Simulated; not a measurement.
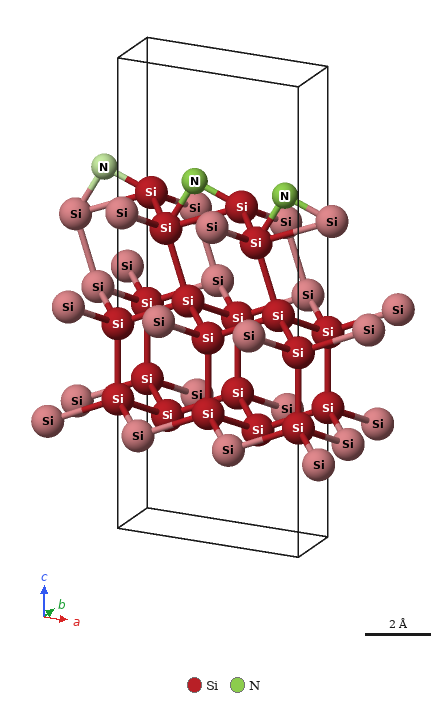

Figure 1. The structure (ball-and-stick view of the 2 × 1 repeat of the cell, with the vacuum cut short, seen slightly off an axis; neighbours outside the cell are drawn fainter).

# Single-point calculation of Si₆N

Si₆N (slab, 7 atoms in the cell), computed with DFT, PBEsol, plane waves, PAW, spin-polarised.

The structure derives from an entry of the Crystallography Open Database. Figures and captions count atoms from 1; the log counts them from 0 in places.

**Log**
```
Engine: dft, x86_64-unknown-linux-gnu
Pseudopotentials: kind: paw
Pseudopotential: Si, paw, valence charge 4, recommended cutoff 420 eV (normal), Si.paw
Pseudopotential: N, paw, valence charge 5, recommended cutoff 420 eV (normal), N.paw
Functional definition: PBEsol
  exchange = pbesol_x
  correlation = pbesol_c
Crystal: 7 atoms, lattice volume = 333.056 Å³
Basis set: ecut = 420 eV, 6519 PW (Γ), exchange–correlation on 54×54×360 points (8 copies of the dense FFT grid, shifted against one another)
Bands: 23, of which v1, the nominal top of the filled ones, is band 15 counted from 1 (14 counted from 0)
Symmetry: 2 space group operations
k-points: 25 of 81 (time reversal used)
Non-local potential: Si, projectors of the file, l = 0: 2, l = 1: 2, l = 2: 2
Non-local potential: N, projectors of the file, l = 0: 2, l = 1: 2, l = 2: 1
PAW form: soft (Blöchl's): semilocal exchange-correlation on the pseudo side does not see the compensation charge
PAW frozen core: Si, regenerated for the run's functional, and the local potential with it (the file was generated under x = pbe(κ = 0.804, μ = 0.2195149727645171), c = pbe(β = 0.06672455060314922))
PAW frozen core: N, regenerated for the run's functional, and the local potential with it (the file was generated under x = pbe(κ = 0.804, μ = 0.2195149727645171), c = pbe(β = 0.06672455060314922))
PAW one-centre angular grid: Si, 110 points (default); XC on 64 Gauss nodes
PAW one-centre angular grid: N, 110 points (default); XC on 64 Gauss nodes
Initial density: superposition of atomic densities (neutral atoms: chi_scale 0, normalization atom)
Starting moments: Σ|m| = 3 μB on 1 of 7 sites
Initial wavefunctions: pseudopotential atomic-orbital guess
Functional: x = pbesol(κ = 0.804, μ = 0.12345679012345678), c = pbesol(β = 0.046)
SCF iter   1: F=—  HF=-4104.528146 eV  |F-HF|=—  |Δ(HF+E_count)|=         —  Δρ=5.28e-2 (↑2.01e-2 ↓5.28e-2)  dr2=1.39e1  dr2_m=3.10e0  M=0.420 μB ∫|m|=0.953 μB  β_m=0.30  ethr=3.10e-3  p=0.000 e·Å  D=2.36e-8 V/Å  ΔV_dip=-0.00 eV  dr2_dipole=2.36e0  V_vac-E_F(+/−)=6.44/6.44 eV  ⟨swp⟩=10.3  Hψ=8650  notcnv=0
efield: sawtooth ramp at fractional position 0.9537 (placed from the atoms, in the widest stretch of the axis that holds none; the zero of the levels goes with the place), width 0.0400; the density the first Hamiltonian is built on has a dipole p = 0.000 e·Å; the dipole correction subtracts the counter field D = 2.36e-8 V/Å, which shifts the + side's vacuum level by -0.00 eV against the − side's; the planar-averaged density in the ramp window peaks in size at 2.9e-8 e/Å³
preconditioner: auto → LDOS  [metal: Δε(μ)=0.012 eV  Ē_g=8.294 eV  σ=0.010 eV  W_gap=0.29  n_scr=14 (ndim 8)  ℏωp=10.6 eV  f_vac=0.550  D(μ)=5.06/eV (n_scr^D=12)]
spin=Collinear: LDOS preconditioning applied to the charge; magnetization (m = ρ↑ − ρ↓) channel mixes plain (no charge-response kernel on spin).
SCF iter   2: F=—  HF=-4104.191011 eV  |F-HF|=—  |Δ(HF+E_count)|=   3.37e-1  Δρ=3.49e-2 (↑1.58e-2 ↓3.49e-2)  dr2=6.91e0  dr2_m=1.60e0  M=0.450 μB ∫|m|=0.872 μB  β_m=0.30  ethr=3.10e-3  p=0.027 e·Å  D=1.47e-2 V/Å  ΔV_dip=-0.38 eV  dr2_dipole=1.89e0  V_vac-E_F(+/−)=5.80/6.19 eV  ⟨swp⟩=2.6  Hψ=2562  notcnv=0  defer=118  κ⁻¹=1.0e0(r=1)
SCF iter   3: F=—  HF=-4103.901673 eV  |F-HF|=—  |Δ(HF+E_count)|=   2.89e-1  Δρ=2.21e-2 (↑2.21e-2 ↓1.17e-2)  dr2=9.50e-1  dr2_m=8.12e-1  M=0.587 μB ∫|m|=0.927 μB  β_m=0.30  ethr=3.10e-3  p=0.027 e·Å  D=1.46e-2 V/Å  ΔV_dip=-0.38 eV  dr2_dipole=3.23e-2  V_vac-E_F(+/−)=5.20/5.58 eV  ⟨swp⟩=3.1  Hψ=2496  notcnv=0  defer=116  κ⁻¹=2.5e-2(r=2)
SCF iter   4: F=—  HF=-4104.090405 eV  |F-HF|=—  |Δ(HF+E_count)|=   1.89e-1  Δρ=1.56e-2 (↑1.12e-2 ↓1.56e-2)  dr2=1.03e0  dr2_m=5.18e-1  M=0.593 μB ∫|m|=0.879 μB  β_m=0.30  ethr=3.10e-3  p=0.002 e·Å  D=1.19e-3 V/Å  ΔV_dip=-0.03 eV  dr2_dipole=4.40e-1  V_vac-E_F(+/−)=5.62/5.65 eV  ⟨swp⟩=2.4  Hψ=2440  notcnv=0  defer=121  κ⁻¹=3.6e-3(r=3)
SCF iter   5: F=—  HF=-4104.188249 eV  |F-HF|=—  |Δ(HF+E_count)|=   9.78e-2  Δρ=1.09e-2 (↑9.32e-3 ↓1.09e-2)  dr2=1.52e-1  dr2_m=3.05e-1  M=0.610 μB ∫|m|=0.854 μB  β_m=0.30  ethr=3.10e-3  p=-0.046 e·Å  D=-2.50e-2 V/Å  ΔV_dip=0.65 eV  dr2_dipole=5.76e-3  V_vac-E_F(+/−)=5.90/5.25 eV  ⟨swp⟩=1.2  Hψ=1060  notcnv=0  defer=121  κ⁻¹=3.2e-4(r=4)
SCF iter   6: F=—  HF=-4104.279070 eV  |F-HF|=—  |Δ(HF+E_count)|=   9.08e-2  Δρ=9.01e-3 (↑9.01e-3 ↓7.10e-3)  dr2=1.26e-1  dr2_m=1.93e-1  M=0.703 μB ∫|m|=0.894 μB  β_m=0.30  ethr=5.23e-4  p=-0.048 e·Å  D=-2.61e-2 V/Å  ΔV_dip=0.68 eV  dr2_dipole=1.98e-3  V_vac-E_F(+/−)=5.73/5.05 eV  ⟨swp⟩=2.0  Hψ=1795  notcnv=0  defer=123  κ⁻¹=2.2e-4(r=5)
SCF iter   7: F=—  HF=-4104.321867 eV  |F-HF|=—  |Δ(HF+E_count)|=   4.28e-2  Δρ=6.89e-3 (↑6.16e-3 ↓6.89e-3)  dr2=3.88e-2  dr2_m=1.27e-1  M=0.796 μB ∫|m|=0.950 μB  β_m=1.20  ethr=4.34e-4  p=-0.069 e·Å  D=-3.76e-2 V/Å  ΔV_dip=0.98 eV  dr2_dipole=1.01e-2  V_vac-E_F(+/−)=5.76/4.78 eV  ⟨swp⟩=2.4  Hψ=1623  notcnv=0  defer=123
Mixer restart at iter 7: flushing history
spin-set hold released at iteration 7 (site moments contracting): the magnetisation degrees of freedom join the quasi-Newton model from the next iteration; the mixer history was flushed
SCF iter   8: F=—  HF=-4104.441823 eV  |F-HF|=—  |Δ(HF+E_count)|=   1.20e-1  Δρ=2.47e-3 (↑1.10e-3 ↓2.47e-3)  dr2=1.38e-1  dr2_m=6.79e-3  M=0.984 μB ∫|m|=1.041 μB  β_m=0.34  ethr=1.34e-4  p=-0.069 e·Å  D=-3.74e-2 V/Å  ΔV_dip=0.98 eV  dr2_dipole=5.41e-2  V_vac-E_F(+/−)=5.76/4.78 eV  ⟨swp⟩=3.0  Hψ=2531  notcnv=0  defer=125
density mixer auto → msr1: a metal under ldos (density of states about μ 0.62 of a free-electron gas's, 14 screened modes)
SCF iter   9: F=—  HF=-4104.449963 eV  |F-HF|=—  |Δ(HF+E_count)|=   8.14e-3  Δρ=2.43e-3 (↑1.37e-3 ↓2.43e-3)  dr2=8.20e-2  dr2_m=9.46e-3  M=0.995 μB ∫|m|=1.049 μB  β_m=0.67  ethr=1.34e-4  p=-0.071 e·Å  D=-3.84e-2 V/Å  ΔV_dip=1.00 eV  dr2_dipole=3.14e-2  V_vac-E_F(+/−)=5.78/4.78 eV  ⟨swp⟩=1.4  Hψ=1322  notcnv=0  defer=125
SCF iter  10: F=—  HF=-4104.470664 eV  |F-HF|=—  |Δ(HF+E_count)|=   2.07e-2  Δρ=6.48e-4 (↑4.82e-4 ↓6.48e-4)  dr2=1.16e-2  dr2_m=6.79e-4  M=0.999 μB ∫|m|=1.024 μB  β_m=0.67  ethr=1.34e-4  p=-0.073 e·Å  D=-3.98e-2 V/Å  ΔV_dip=1.04 eV  dr2_dipole=5.62e-3  V_vac-E_F(+/−)=5.81/4.77 eV  ⟨swp⟩=3.2  Hψ=2275  notcnv=0  defer=125
SCF iter  11: F=—  HF=-4104.470202 eV  |F-HF|=—  |Δ(HF+E_count)|=   4.62e-4  Δρ=3.42e-4 (↑3.42e-4 ↓2.85e-4)  dr2=1.12e-3  dr2_m=2.43e-4  M=0.999 μB ∫|m|=1.022 μB  β_m=0.82  ethr=3.98e-5  p=-0.080 e·Å  D=-4.36e-2 V/Å  ΔV_dip=1.14 eV  dr2_dipole=2.71e-4  V_vac-E_F(+/−)=5.86/4.72 eV  ⟨swp⟩=2.0  Hψ=1445  notcnv=0  defer=124
SCF iter  12: F=—  HF=-4104.471028 eV  |F-HF|=—  |Δ(HF+E_count)|=   8.25e-4  Δρ=1.12e-4 (↑1.11e-4 ↓1.12e-4)  dr2=9.11e-4  dr2_m=8.26e-6  M=0.998 μB ∫|m|=1.019 μB  β_m=0.70  ethr=3.85e-6  p=-0.082 e·Å  D=-4.46e-2 V/Å  ΔV_dip=1.16 eV  dr2_dipole=5.17e-5  V_vac-E_F(+/−)=5.83/4.67 eV  ⟨swp⟩=2.8  Hψ=2179  notcnv=0  defer=126
SCF iter  13: F=—  HF=-4104.470915 eV  |F-HF|=—  |Δ(HF+E_count)|=   1.13e-4  Δρ=3.39e-5 (↑2.21e-5 ↓3.39e-5)  dr2=3.37e-5  dr2_m=1.88e-6  M=0.998 μB ∫|m|=1.019 μB  β_m=0.78  ethr=3.14e-6  p=-0.082 e·Å  D=-4.46e-2 V/Å  ΔV_dip=1.16 eV  dr2_dipole=8.20e-6  V_vac-E_F(+/−)=5.84/4.68 eV  ⟨swp⟩=2.4  Hψ=1334  notcnv=0  defer=126
SCF iter  14: F=—  HF=-4104.470932 eV  |F-HF|=—  |Δ(HF+E_count)|=   1.68e-5  Δρ=1.67e-5 (↑1.17e-5 ↓1.67e-5)  dr2=2.06e-6  dr2_m=5.72e-7  M=0.998 μB ∫|m|=1.019 μB  β_m=0.86  ethr=1.16e-7  p=-0.082 e·Å  D=-4.46e-2 V/Å  ΔV_dip=1.16 eV  dr2_dipole=8.59e-7  V_vac-E_F(+/−)=5.85/4.68 eV  ⟨swp⟩=2.5  Hψ=1714  notcnv=0  defer=126
SCF iter  15: F=—  HF=-4104.470933 eV  |F-HF|=—  |Δ(HF+E_count)|=   1.68e-6  Δρ=7.36e-6 (↑7.36e-6 ↓5.45e-6)  dr2=2.42e-7  dr2_m=9.56e-8  M=0.998 μB ∫|m|=1.019 μB  β_m=0.81  ethr=7.12e-9  p=-0.082 e·Å  D=-4.45e-2 V/Å  ΔV_dip=1.16 eV  dr2_dipole=7.62e-9  V_vac-E_F(+/−)=5.84/4.68 eV  ⟨swp⟩=2.0  Hψ=1734  notcnv=0  defer=126
SCF iter  16: F=—  HF=-4104.470934 eV  |F-HF|=—  |Δ(HF+E_count)|=   2.09e-7  Δρ=1.58e-6 (↑1.40e-6 ↓1.58e-6)  dr2=1.61e-8  dr2_m=4.12e-9  M=0.998 μB ∫|m|=1.019 μB  β_m=0.81  ethr=3.45e-10  p=-0.082 e·Å  D=-4.45e-2 V/Å  ΔV_dip=1.16 eV  dr2_dipole=3.07e-11  V_vac-E_F(+/−)=5.85/4.69 eV  ⟨swp⟩=15.6  Hψ=7747  notcnv=0
SCF iter  17: F=—  HF=-4104.470934 eV  |F-HF|=—  |Δ(HF+E_count)|=   5.84e-8  Δρ=5.05e-7 (↑5.05e-7 ↓3.99e-7)  dr2=1.72e-9  dr2_m=4.30e-10  M=0.998 μB ∫|m|=1.019 μB  β_m=0.78  ethr=5.55e-11  p=-0.082 e·Å  D=-4.45e-2 V/Å  ΔV_dip=1.16 eV  dr2_dipole=3.38e-11  V_vac-E_F(+/−)=5.84/4.69 eV  ⟨swp⟩=4.7  Hψ=3608  notcnv=0
SCF iter  18: F=-4104.470934 eV  HF=-4104.470934 eV  |F-HF|=7.91e-11  |Δ(HF+E_count)|=   4.73e-9  Δρ=1.52e-7 (↑1.52e-7 ↓1.48e-7)  dr2=2.44e-10  dr2_m=5.87e-11  M=0.998 μB ∫|m|=1.019 μB  ethr=5.93e-12  p=-0.082 e·Å  D=-4.45e-2 V/Å  ΔV_dip=1.16 eV  dr2_dipole=9.13e-13  V_vac-E_F(+/−)=5.84/4.69 eV  ⟨swp⟩=3.2  Hψ=2785  notcnv=0
SCF 1 converged in 18 iterations: F = -4104.470934 eV  dr2 = 2.44e-10
  greatest PAW one-centre occupation: 0.818 electrons in one spin orbital (limit 2), on the N atom at site 6 (counted from 0), in its partial waves of l = 0
```

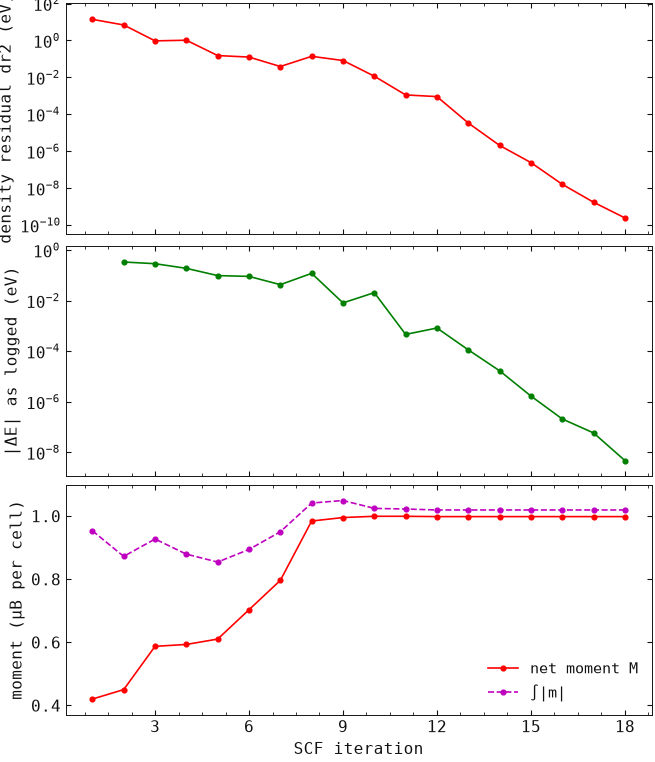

Figure 2. Convergence of the self-consistent field: density residual dr2, size of the energy change and magnetic moment against the SCF iteration. The residual comes down, with one marked jump up, by a factor of about 4, at step 8. The net moment goes from 0.4 to 1.0 μB per cell.

```
SCF converged after 18 iterations
Magnetization: 0.9984 μB (14.9992 up, 14.0008 down)
Absolute magnetization: 1.0200 μB (∫|ρ↑−ρ↓|, with the PAW one-centre terms)
Spin contamination: 0.0078 ħ² per cell (⟨S²⟩ above its minimum at these occupations)
Per-site moments (μB) at R_I (Å): [(0.21798745704478284, 0.9704316147473913), (0.0315212265972933, 0.9704316147473913), (0.054124244721838556, 0.9699014730726826), (0.022184579577220965, 0.9699014730726826), (0.007926589584971933, 0.727323300096787), (0.0036318062893341226, 0.6866724952094342), (0.032078774700177996, 0.6866724952094342)]
Free energy (F): -4104.470934 eV
Harris-Foulkes:  -4104.470934 eV  (|F-HF|=7.91e-11)
Internal energy: -4104.470857 eV  (E = F + TS)
E sigma→0 (E₀):  -4104.470895 eV
Entropy (-TS):   -0.000077 eV (-0.011 meV/atom)
Fermi energy:    -0.839871 eV
Dipole field:    D = -0.044515 V/Å  (p = -0.081934 e·Å, saw-weighted, corrected)
Work function:   Φ+ = 5.8449 eV   Φ− = 4.6850 eV
Levels:          The Fermi level and band energies are counted from a zero that moves with the ramp; work functions are not
--- Per-component energies (eV) ---
  E_band       = -188.019924
  E_kinetic    = 371.893732
  E_local      = -10498.150208  (includes V_loc(G=0)·N_el)
  E_nonlocal   = 203.255704
  E_hartree    = 5061.534152
  E_xc         = -386.724288
  E_vxc        = -355.543951  (∫ρ·V_xc dr)
  E_paw        = -3115.235937  (= ΣΔE_a)
  E_vpaw       = -33.029473  (= ΣTr[D̂ρ^β])
  E_aug_tail   = 0.000126  (compensation charges beyond the density's cutoff)
  E_efield     = 0.001824  (sawtooth field / dipole correction)
  E_vefield    = 0.486653  (∫n·V_field dr)
  E_ewald      = 4258.736575
  E_core_change = 0.217463  (= ΣΔE_core)
  E_smearing   = -0.000077  (= −TS)
  E_closure    = -0.000000  (closes the sum)
  Σ components = -4104.470934   (vs F -4104.470934, Δ=0.00e0)
--- Forces (eV/Å), atoms counted from 1 ---
  atom   1  Si     0.00377863     0.00218159     0.45238424
  atom   2  Si    -0.01680256    -0.00970097    -0.55592841
  atom   3  Si     0.02387653     0.01378512     0.11310208
  atom   4  Si    -0.00364456    -0.00210419    -0.02465447
  atom   5  Si     0.01891162     0.01091863    -0.01206384
  atom   6  Si    -0.02626921    -0.01516654     0.01173839
  atom   7  N      0.00014984     0.00008651     0.01541844
  max |Σ_I F_I| component: 3.58e-6 eV/Å
--- Band table (eV; the first three rows and the last of 50) ---
  k-point 0 ↑: bands = ["-17.1513", "-12.6593", "-11.5258", "-9.6922", "-6.6126", "-5.7785", "-4.8462", "-3.8994", "-3.5020", "-2.1793", "-2.0137", "-1.9643", "-1.3638", "-1.2819", "-1.1281", "0.4701", "0.9177", "1.4762", "1.7143", "1.7907", "1.9654", "2.4582", "2.4742"]
  k-point 1 ↑: bands = ["-17.0967", "-12.5194", "-11.3896", "-9.6266", "-6.7144", "-6.0182", "-4.8686", "-3.9886", "-3.4395", "-3.0207", "-2.4361", "-2.2625", "-2.1170", "-1.5236", "-1.0856", "0.4533", "1.2474", "1.8076", "1.8751", "2.1870", "2.4810", "2.7945", "2.9586"]
  k-point 2 ↑: bands = ["-16.9522", "-12.1073", "-10.9930", "-9.4538", "-7.2564", "-6.2467", "-5.1150", "-4.6340", "-4.0943", "-3.9255", "-3.3330", "-2.7905", "-2.1986", "-1.9244", "-1.2154", "0.1924", "0.9542", "1.6206", "2.0797", "2.4038", "2.8067", "3.5429", "3.9405"]
  k-point 24 ↓: bands = ["-16.3995", "-10.9345", "-10.1385", "-9.2425", "-8.1905", "-7.5031", "-6.1849", "-5.6686", "-5.1428", "-4.0768", "-3.6601", "-3.4094", "-2.6853", "-1.0152", "-0.7647", "-0.0143", "0.9479", "1.5053", "1.8560", "2.2787", "2.9013", "3.3457", "3.8357"]
```

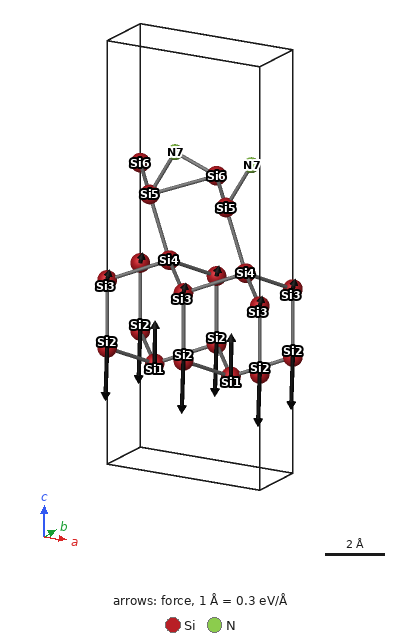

Figure 3. Forces on the atoms as black arrows (ball-and-stick view of the 2 × 1 repeat of the cell, with the vacuum cut short, seen slightly off an axis; atoms are numbered from 1 in the order of the input); the smallest are left out. The largest act on Si2 (0.56 eV/Å); Si1 (0.45 eV/Å). The geometry is not a stationary point of this energy.

The run was set up as follows.

**Input**
```yaml
crystal:
  lattice:
    - [3.8417168278, 0.0, 0.0]
    - [-1.9208584139, 3.327024367, 0.0]
    - [0.0, 0.0, 26.0576844733]
  atoms:
    - { symbol: Si, position: [0.3333333333, 0.6666666666, 0.3261993601] }
    - { symbol: Si, position: [0.0, 0.0, 0.3562936366] }
    - { symbol: Si, position: [0.0, 0.0, 0.4465764664] }
    - { symbol: Si, position: [0.6697410947, 0.3348705473, 0.4770727117] }
    - { symbol: Si, position: [0.4582396007, 0.2291198003, 0.5631844197] }
    - { symbol: Si, position: [0.1789051732, 0.5894525866, 0.5924330759] }
    - { symbol: "N", position: [-0.2681111366, 0.3659444317, 0.6211315761], spin: 3.0 }
basis:
  ecutwfc: 420
kpoints:
  mp_grid: { grid: [9, 9, 1] }
hamiltonian:
  xc: pbesol
scf:
  occupations: { method: fermi_dirac, width: 0.01 }
output:
  forces: true
  eigenvalues: true
magnetization:
  spin_polarized: true
efield:
  axis: 3
  dipole_correction: true
  ramp_width: 0.04
```

Run as:
```bash
dft run input.yaml --threads 1 --pin off --max-ram 2560MiB --backend cpu --events-out ev --progress --plain --runs-dir out
```

**Key numbers**

```json
{"quantity": "outcome", "value": "converged"}
{"quantity": "electrons treated", "value": "29"}
{"quantity": "free energy", "value": "−4104.4709 eV"}
{"quantity": "Fermi energy", "value": "−0.840 eV"}
{"quantity": "gap on the k-point mesh", "value": "0.07 eV"}
{"quantity": "net moment of the cell", "value": "1.00 μB"}
{"quantity": "integrated absolute moment", "value": "1.02 μB"}
{"quantity": "largest force (length of the vector)", "value": "0.556 eV/Å"}
{"quantity": "hardware", "value": "1 thread of Intel Xeon @ 2.70GHz, 189 GiB of memory available, shared host"}
{"quantity": "wall time", "value": "61 s"}
{"quantity": "peak memory", "value": "0.7 GiB"}
```

Settings chosen away from the usual ones: scf.occupations.method set to fermi_dirac (from gaussian); scf.occupations.width set to 0.01 (from 0.05).
